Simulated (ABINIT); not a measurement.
## Elastic calculation of LuH$_{2}$ (part 1 of 3)

System: LuH$_{2}$ (3 atoms in the cell).
Method: Kohn-Sham DFT of a periodic cell, LDA, JTH PAW LDA v2.0, no spin polarisation (ABINIT 10.8.3).

The structure derives from an entry of the Crystallography Open Database.

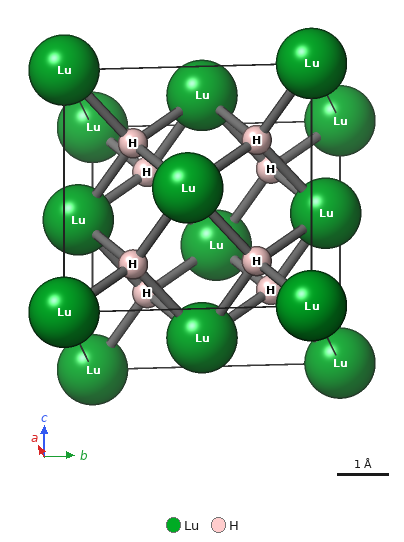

Fig. 1: The structure (ball-and-stick view of the cell 4 times as large as that of the calculation, set on its symmetry axes, seen at an oblique angle). An atom can appear more than once, as a periodic image. Near neighbours in the periodic cell (some may lie outside the picture): Lu has 8 H at 2.13 Å; H has 4 Lu at 2.13 Å.

## The input
```
ndtset 2

pp_dirpath "./"
pseudos "Lu.LDA_PW-JTH.xml, H.LDA_PW-JTH.xml"

acell 3.4770910921 3.4770910921 3.4770910921 Angstrom
rprim
     0.0000000000     0.7071067812     0.7071067812
     0.7071067812     0.0000000000     0.7071067812
     0.7071067812     0.7071067812     0.0000000000
ntypat 2
znucl 71 1
natom 3
typat 1 2 2
chkprim 0
chksymtnons 0
tolsym 1.0e-6
xred
            0.0            0.0            0.0
            3/4            3/4            3/4
            1/4            1/4            1/4

ecut 25.0
pawecutdg 47.0
ecutsm 0.5

ngkpt 4 4 4
nshiftk 4
shiftk
     0.5000000000     0.5000000000     0.5000000000
     0.5000000000     0.0000000000     0.0000000000
     0.0000000000     0.5000000000     0.0000000000
     0.0000000000     0.0000000000     0.5000000000

ixc 7

nband 22
occopt 3
tsmear 0.00183747

nstep 80

prteig 0
prtebands 0
prtwf 0
prtden 0
prtpot 0

kptopt1 1
tolvrs1 1.0e-11
prtwf1 1
tolwfr1 1.0e-14
nbdbuf1 4
nline1 6

rfphon2 1
rfstrs2 3
rfatpol2 1 3
rfdir2 1 1 1
getwfk2 1
kptopt2 2
nqpt2 1
qpt2 0.0 0.0 0.0
tolvrs2 1.0e-9
```

## File mrgddb.in
```
merged_DDB
LuH2
2
runo_DS1_DDB
runo_DS2_DDB
```

## File anaddb.abi
```
ddb_filepath "merged_DDB"
output_file "anaddb.abo"
outdata_prefix "ana"
asr 1
chneut 0
dipdip 0
dieflag 0
enunit 0
elaflag 5
instrflag 1
eivec 1
nph1l 1
qph1l 0.0 0.0 0.0 1.0
```

Run as:
```bash
mpirun --bind-to none -np 4 abinit run.abi > log 2>&1
mrgddb < mrgddb.in > mrgddb.log 2>&1
anaddb anaddb.abi > anaddb.log 2>&1
```

## The program's output
```
.Version 10.8.3 of ABINIT
 DATASET    1 : space group Fm -3 m (#225); Bravais cF (face-center cubic)
================================================================================
 Values of the parameters that define the memory need for DATASET  1.
     intxc =       0    ionmov =       0      iscf =      17    lmnmax =      32
     lnmax =       8     mgfft =      30  mpssoang =       4    mqgrid =    3001
     natom =       3  nloc_mem =       2    nspden =       1   nspinor =       1
    nsppol =       1      nsym =      48    n1xccc =       1    ntypat =       2
    occopt =       3   xclevel =       1
       mpw =        1209          nfft =       27000          nkpt =          10
Pmy_natom=         1
 PAW method is used; the additional fine FFT grid is defined by:
   mgfftf=        45    nfftf =     91125
================================================================================
================================================================================

 DATASET    2 : space group Fm -3 m (#225); Bravais cF (face-center cubic)
================================================================================
 Values of the parameters that define the memory need for DATASET  2 (RF).
     intxc =       0      iscf =       7    lmnmax =      32     lnmax =       8
     mgfft =      30  mpssoang =       4    mqgrid =    3001     natom =       3
  nloc_mem =       2    nspden =       1   nspinor =       1    nsppol =       1
      nsym =      48    n1xccc =       1    ntypat =       2    occopt =       3
   xclevel =       1
      nfft =       27000          nkpt =         128
Pmy_natom=         1
================================================================================
================================================================================

--------------------------------------------------------------------------------
------------- Echo of variables that govern the present computation ------------
--------------------------------------------------------------------------------
 -outvars: echo values of preprocessed input variables --------
            acell      6.5707498789E+00  6.5707498789E+00  6.5707498789E+00 Bohr
              amu      1.74967000E+02  1.00794000E+00
          chkprim           0
      chksymtnons           0
             ecut      2.50000000E+01 Hartree
           ecutsm      5.00000000E-01 Hartree
           getwfk1          0
           getwfk2          1
             iscf1         17
             iscf2          7
              ixc           7
           jdtset        1    2
                       outvar_i_n : Printing only first  50 k-points.
           kptopt1          1
           kptopt2          2
         kptrlatt        4   -4    4     -4    4    4     -4   -4    4
          kptrlen      3.71697744E+01
            natom           3
            nband1         22
            nband2         22
           nbdbuf1          4
           nbdbuf2          2
           ndtset           2
            ngfft          30      30      30
          ngfftdg          45      45      45
             nkpt1         10
             nkpt2        128
            nline1          6
            nline2          4
             nqpt1          0
             nqpt2          1
            nstep          80
             nsym          48
           ntypat           2
                       prtocc : prtvol=0, do not print more k-points.
           occopt           3
        optdriver1          0
        optdriver2          1
        pawecutdg      4.70000000E+01 Hartree
           prtden           0
        prtebands           0
           prteig           0
            prtwf1          1
            prtwf2          0
           rfphon1          0
           rfphon2          1
           rfstrs1          0
           rfstrs2          3
            rprim      0.0000000000E+00  7.0710678120E-01  7.0710678120E-01
                       7.0710678120E-01  0.0000000000E+00  7.0710678120E-01
                       7.0710678120E-01  7.0710678120E-01  0.0000000000E+00
           shiftk      5.00000000E-01  5.00000000E-01  5.00000000E-01
          spgroup         225
           tolsym      1.00000000E-06
           tolvrs1     1.00000000E-11
           tolvrs2     1.00000000E-09
           tolwfr1     1.00000000E-14
           tolwfr2     0.00000000E+00
           tsmear      1.83747000E-03 Hartree
            typat      1  2  2
           useylm           1
                       outvars : Printing only first  50 k-points.
           xangst      0.0000000000E+00  0.0000000000E+00  0.0000000000E+00
                       3.6880120351E+00  3.6880120351E+00  3.6880120351E+00
                       1.2293373450E+00  1.2293373450E+00  1.2293373450E+00
            xcart      0.0000000000E+00  0.0000000000E+00  0.0000000000E+00
                       6.9693326954E+00  6.9693326954E+00  6.9693326954E+00
                       2.3231108985E+00  2.3231108985E+00  2.3231108985E+00
             xred      0.0000000000E+00  0.0000000000E+00  0.0000000000E+00
                       7.5000000000E-01  7.5000000000E-01  7.5000000000E-01
                       2.5000000000E-01  2.5000000000E-01  2.5000000000E-01
            znucl       71.00000    1.00000

================================================================================

 chkinp: Checking input parameters for consistency, jdtset=   1.

 chkinp: Checking input parameters for consistency, jdtset=   2.

================================================================================
== DATASET  1 ==================================================================

--- !DatasetInfo
iteration_state: {dtset: 1, }
dimensions: {natom: 3, nkpt: 10, mband: 22, nsppol: 1, nspinor: 1, nspden: 1, mpw: 1209, }
cutoff_energies: {ecut:  25.0, pawecutdg:  47.0, }
electrons: {nelect:   2.70000000E+01, charge:   0.00000000E+00, occopt:   3.00000000E+00, tsmear:   1.83747000E-03, }
meta: {optdriver: 0, ionmov: 0, optcell: 0, iscf: 17, paral_kgb: 0, }
...

 Exchange-correlation functional for the present dataset will be:
  LDA: Perdew-Wang 92 LSD fit to Ceperley-Alder data - ixc=7
  J.P.Perdew and Y.Wang, PRB 45, 13244 (1992)

 Real(R)+Recip(G) space primitive vectors, cartesian coordinates (Bohr,Bohr^-1):
 R(1)=  0.0000000  4.6462218  4.6462218  G(1)= -0.1076143  0.1076143  0.1076143
 R(2)=  4.6462218  0.0000000  4.6462218  G(2)=  0.1076143 -0.1076143  0.1076143
 R(3)=  4.6462218  4.6462218  0.0000000  G(3)=  0.1076143  0.1076143 -0.1076143
 Unit cell volume ucvol=  2.0059948E+02 bohr^3
 Angles (23,13,12)=  6.00000000E+01  6.00000000E+01  6.00000000E+01 degrees

 Coarse grid specifications (used for wave-functions):

 getcut: wavevector=  0.0000  0.0000  0.0000  ngfft=  30  30  30
         ecut(hartree)=     25.000   => boxcut(ratio)=   2.03073

 Fine grid specifications (used for densities):

 getcut: wavevector=  0.0000  0.0000  0.0000  ngfft=  45  45  45
         ecut(hartree)=     47.000   => boxcut(ratio)=   2.16982

--- Pseudopotential description ------------------------------------------------
- pspini: atom type   1  psp file is ./Lu.LDA_PW-JTH.xml
 Pseudopotential format is: paw10
 basis_size (lnmax)=  8 (lmn_size= 32), orbitals=   0   0   1   1   2   2   3   3
 Spheres core radius: rc_sph= 2.50723334
 Shapefunction is SIN type: shapef(r)=[sin(pi*r/rshp)/(pi*r/rshp)]**2
 Radius for shape functions =  2.31030136
 Compensation charge density is not taken into account in XC energy/potential

- pspini: atom type   2  psp file is ./H.LDA_PW-JTH.xml
 Pseudopotential format is: paw10
 basis_size (lnmax)=  3 (lmn_size=  5), orbitals=   0   0   1
 Spheres core radius: rc_sph= 0.99495033
 Shapefunction is SIN type: shapef(r)=[sin(pi*r/rshp)/(pi*r/rshp)]**2
 Radius for shape functions =  0.79672474
 Compensation charge density is not taken into account in XC energy/potential

   2.01210426E+03                                ecore*ucvol(ha*bohr**3)
--------------------------------------------------------------------------------

================================================================================

--- !BeginCycle
iteration_state: {dtset: 1, }
solver: {iscf: 17, nstep: 80, nline: 6, wfoptalg: 10, }
tolerances: {tolwfr: 1.00E-14, tolvrs: 1.00E-11, }
...

     iter   Etot(hartree)      deltaE(h)  residm     nres2
 ETOT  1  -274.56271475226    -2.746E+02 6.736E+01 3.115E+01
 ETOT  2  -282.38283170771    -7.820E+00 8.067E-01 2.619E+03
 ETOT  3  -279.44430716394     2.939E+00 4.003E+00 5.127E+01
 ETOT  4  -279.51440473357    -7.010E-02 4.101E-02 4.062E+01
 ETOT  5  -279.37712017630     1.373E-01 3.791E-01 4.980E+00
 ETOT  6  -279.38293667573    -5.816E-03 6.660E-04 5.825E+00
 ETOT  7  -279.38203068579     9.060E-04 7.327E-04 4.242E+00
 ETOT  8  -279.37275034054     9.280E-03 2.525E-02 2.035E+00
 ETOT  9  -279.36219267121     1.056E-02 5.592E-02 4.704E-01
 ETOT 10  -279.36026263570     1.930E-03 7.089E-03 1.447E-01
 ETOT 11  -279.35909647580     1.166E-03 1.971E-02 2.922E-03
 ETOT 12  -279.35946706043    -3.706E-04 5.938E-04 3.646E-02
 ETOT 13  -279.35943800369     2.906E-05 2.929E-04 1.255E-02
 ETOT 14  -279.35948405469    -4.605E-05 2.078E-05 1.436E-02
 ETOT 15  -279.35956161029    -7.756E-05 2.349E-04 1.292E-02
 ETOT 16  -279.35952665935     3.495E-05 1.376E-05 1.364E-02
 ETOT 17  -279.35950151722     2.514E-05 4.524E-05 1.040E-02
 ETOT 18  -279.35946916068     3.236E-05 2.211E-04 2.428E-03
 ETOT 19  -279.35946702989     2.131E-06 1.064E-05 1.945E-03
 ETOT 20  -279.35946213482     4.895E-06 2.969E-05 8.335E-05
 ETOT 21  -279.35946245490    -3.201E-07 4.451E-06 1.086E-05
 ETOT 22  -279.35946321193    -7.570E-07 1.851E-08 1.335E-05
 ETOT 23  -279.35946321459    -2.654E-09 3.527E-08 6.984E-06
 ETOT 24  -279.35946323786    -2.328E-08 6.034E-09 2.890E-06
 ETOT 25  -279.35946329645    -5.859E-08 1.251E-08 1.008E-05
 ETOT 26  -279.35946332874    -3.229E-08 6.704E-08 1.066E-05
 ETOT 27  -279.35946335565    -2.691E-08 6.998E-09 1.276E-05
 ETOT 28  -279.35946325830     9.735E-08 1.709E-07 5.278E-06
 ETOT 29  -279.35946320357     5.473E-08 1.741E-07 7.597E-07
 ETOT 30  -279.35946319392     9.648E-09 6.771E-08 2.334E-09
 ETOT 31  -279.35946319474    -8.181E-10 1.902E-10 4.585E-09
 ETOT 32  -279.35946319477    -2.575E-11 2.472E-12 4.221E-09
 ETOT 33  -279.35946319477    -1.251E-12 3.794E-12 3.805E-09
 ETOT 34  -279.35946319480    -3.001E-11 6.195E-11 7.951E-09
 ETOT 35  -279.35946319476     3.740E-11 3.410E-10 4.870E-09
 ETOT 36  -279.35946319485    -8.527E-11 4.950E-10 1.174E-08
 ETOT 37  -279.35946319484     7.105E-12 2.295E-12 9.775E-09
 ETOT 38  -279.35946319483     6.310E-12 1.608E-13 9.783E-09
 ETOT 39  -279.35946319479     4.104E-11 6.276E-11 6.245E-09
 ETOT 40  -279.35946319475     3.706E-11 2.910E-10 3.309E-10
 ETOT 41  -279.35946319475     1.478E-12 4.844E-14 2.873E-10
 ETOT 42  -279.35946319475     5.116E-13 8.584E-14 1.649E-10
 ETOT 43  -279.35946319476    -2.956E-12 1.514E-12 6.234E-11
 ETOT 44  -279.35946319475     2.217E-12 2.563E-12 3.596E-11
 ETOT 45  -279.35946319475     5.116E-13 6.719E-13 4.827E-11
 ETOT 46  -279.35946319475    -3.979E-13 1.899E-12 9.207E-11
 ETOT 47  -279.35946319475     4.547E-13 1.821E-13 1.375E-10
 ETOT 48  -279.35946319475     0.000E+00 1.704E-12 6.207E-11
 ETOT 49  -279.35946319475    -6.821E-13 9.051E-15 7.168E-11
 ETOT 50  -279.35946319475     1.194E-12 3.671E-12 1.990E-12
 ETOT 51  -279.35946319475    -7.958E-13 9.655E-13 1.135E-11
 ETOT 52  -279.35946319475     8.527E-13 1.185E-12 2.819E-13
 ETOT 53  -279.35946319475    -5.684E-14 4.553E-14 1.096E-13
 ETOT 54  -279.35946319475     9.095E-13 9.371E-15 7.142E-14

 At SCF step   54  max residual=  9.37E-15 < tolwfr=  1.00E-14 AND nres2   =  7.14E-14 < tolvrs=  1.00E-11 =>converged.

 Cartesian components of stress tensor (hartree/bohr^3)
  sigma(1 1)= -1.31550540E-05  sigma(3 2)=  0.00000000E+00
  sigma(2 2)= -1.31550540E-05  sigma(3 1)=  0.00000000E+00
  sigma(3 3)= -1.31550540E-05  sigma(2 1)=  0.00000000E+00

--- !ResultsGS
iteration_state: {dtset: 1, }
comment   : Summary of ground state results
lattice_vectors:
- [  0.0000000,   4.6462218,   4.6462218, ]
- [  4.6462218,   0.0000000,   4.6462218, ]
- [  4.6462218,   4.6462218,   0.0000000, ]
lattice_lengths: [   6.57075,    6.57075,    6.57075, ]
lattice_angles: [ 60.000,  60.000,  60.000, ] # degrees, (23, 13, 12)
lattice_volume:   2.0059948E+02
convergence: {deltae:  9.095E-13, res2:  7.142E-14, residm:  9.371E-15, diffor: null, }
etotal    :  -2.79359463E+02
entropy   :   0.00000000E+00
fermie    :   2.43805603E-01
cartesian_stress_tensor: # hartree/bohr^3
- [ -1.31550540E-05,   0.00000000E+00,   0.00000000E+00, ]
- [  0.00000000E+00,  -1.31550540E-05,   0.00000000E+00, ]
- [  0.00000000E+00,   0.00000000E+00,  -1.31550540E-05, ]
pressure_GPa:   3.8704E-01
xred      :
- [  0.0000E+00,   0.0000E+00,   0.0000E+00, Lu]
- [  7.5000E-01,   7.5000E-01,   7.5000E-01,  H]
- [  2.5000E-01,   2.5000E-01,   2.5000E-01,  H]
cartesian_forces: # hartree/bohr
- [ -0.00000000E+00,  -0.00000000E+00,  -0.00000000E+00, ]
- [ -0.00000000E+00,  -0.00000000E+00,  -0.00000000E+00, ]
- [ -0.00000000E+00,  -0.00000000E+00,  -0.00000000E+00, ]
force_length_stats: {min:   0.00000000E+00, max:   0.00000000E+00, mean:   0.00000000E+00, }
...

 Integrated electronic density in atomic spheres:
 ------------------------------------------------
 Atom  Sphere_radius  Integrated_density
    1        2.50723         22.83625192
    2        0.99495          0.47031550
    3        0.99495          0.47031550

================================================================================

 ----iterations are completed or convergence reached----

 Mean square residual over all n,k,spin=   40.344E-16; max=  93.708E-16
 reduced coordinates (array xred) for    3 atoms
       0.000000000000      0.000000000000      0.000000000000
       0.750000000000      0.750000000000      0.750000000000
       0.250000000000      0.250000000000      0.250000000000
 rms dE/dt=  0.0000E+00; max dE/dt=  0.0000E+00; dE/dt below (all hartree)
    1       0.000000000000      0.000000000000      0.000000000000
    2       0.000000000000      0.000000000000      0.000000000000
    3       0.000000000000      0.000000000000      0.000000000000

 cartesian coordinates (angstrom) at end:
    1      0.00000000000000     0.00000000000000     0.00000000000000
    2      3.68801203511103     3.68801203511103     3.68801203511103
    3      1.22933734503701     1.22933734503701     1.22933734503701

 cartesian forces (hartree/bohr) at end:
    1     -0.00000000000000    -0.00000000000000    -0.00000000000000
    2     -0.00000000000000    -0.00000000000000    -0.00000000000000
    3     -0.00000000000000    -0.00000000000000    -0.00000000000000
 frms,max,avg= 0.0000000E+00 0.0000000E+00   0.000E+00  0.000E+00  0.000E+00 h/b
```

Time and hardware: the LDA elastic-constant run behind this (3 atoms in its input) took 3.2 min of wall time on 4 MPI ranks of Intel Xeon Platinum 8259CL (Skylake/Cascade Lake). The host was shared with other jobs, which can slow a run.
